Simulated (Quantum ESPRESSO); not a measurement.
The system is SiC (Moissanite 3C), space group F-43m.

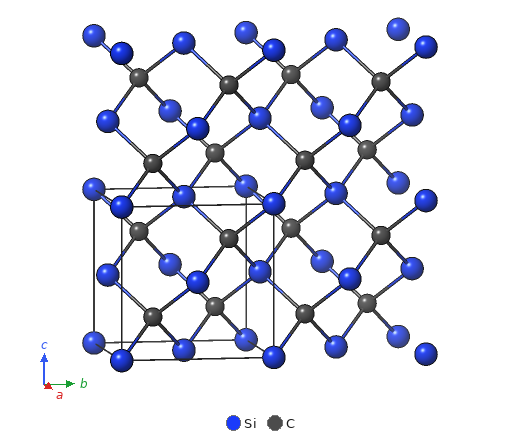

The structure (silicon blue, carbon dark grey). Bonds to atoms that aren't drawn are left out. 1×2×2 conventional cells are drawn. Some periodic images of atoms are drawn too.

It takes space group F-43m (No. 216, cubic). The conventional cell has a = 4.327 Å, b = 4.327 Å, c = 4.327 Å, α = 90.00°, β = 90.00°, γ = 90.00°. Nearest to Si lie 4 C at 1.87 Å. C has 4 Si at 1.87 Å nearest. Farther neighbours are not listed.

```
CELL_PARAMETERS angstrom
-2.16349 0.00000 2.16349
0.00000 2.16349 2.16349
-2.16349 2.16349 0.00000
ATOMIC_POSITIONS crystal
Si 0.00000 0.00000 0.00000
C 0.25000 0.25000 0.25000
```

Computed with Quantum ESPRESSO 7.5: DFT LDA, scalar-relativistic, plane waves, JTH PAW pseudopotentials. Run with cutoff 60 Ry, 12×12×12 k-mesh, fixed occupations, response threshold 1.00e-18, field response on, q point (0, 0, 0).

Question: Predict the Born charge (rows field, columns displacement), before the sum rule.

Neutrality makes the Born charges add up to zero. The most electronegative element, C, alone carries negative charge. Mean Born charge (rows field, columns displacement), before the sum rule: Si1 2.71, C2 -2.71 e.

Born charge (rows field, columns displacement), before the sum rule (e), principal values of the symmetric part by kind of site:

| atom | atoms with these values | low | middle | high | mean |
| --- | --- | --- | --- | --- | --- |
| Si1 | 1 | 2.71 | 2.71 | 2.71 | 2.71 |
| C2 | 1 | -2.71 | -2.71 | -2.71 | -2.71 |

In full for C2:

```
-2.71  0.00  0.00
 0.00 -2.71  0.00
 0.00  0.00 -2.71
```

Wall times in the study that this comes from, which may hold more runs than are used here (LDA, SiC, 2 atoms, k-mesh 12×12×12, cutoff 60 Ry), all on 4 MPI ranks of Arm Neoverse V1, shared host:

| program | run | wall time |
| --- | --- | --- |
| Quantum ESPRESSO's pw.x | SCF | 5.1 s |
| Quantum ESPRESSO's ph.x | phonons by linear response | 44 s |

Each time is that of one step. Some steps read the files of earlier runs, which need not all be listed here.

[Host names and launcher messages were left out of these logs when they were recorded.]

[Logs are printed without paths, hosts, clocks, repeated set-up lines and the standing remarks that a program may print on its own settings, such as how far it seeks lower states.]

[Hosts, paths, dates, database ids (printed as entryN), source tags and the programs' standing remarks are cut or masked in the printed files.]
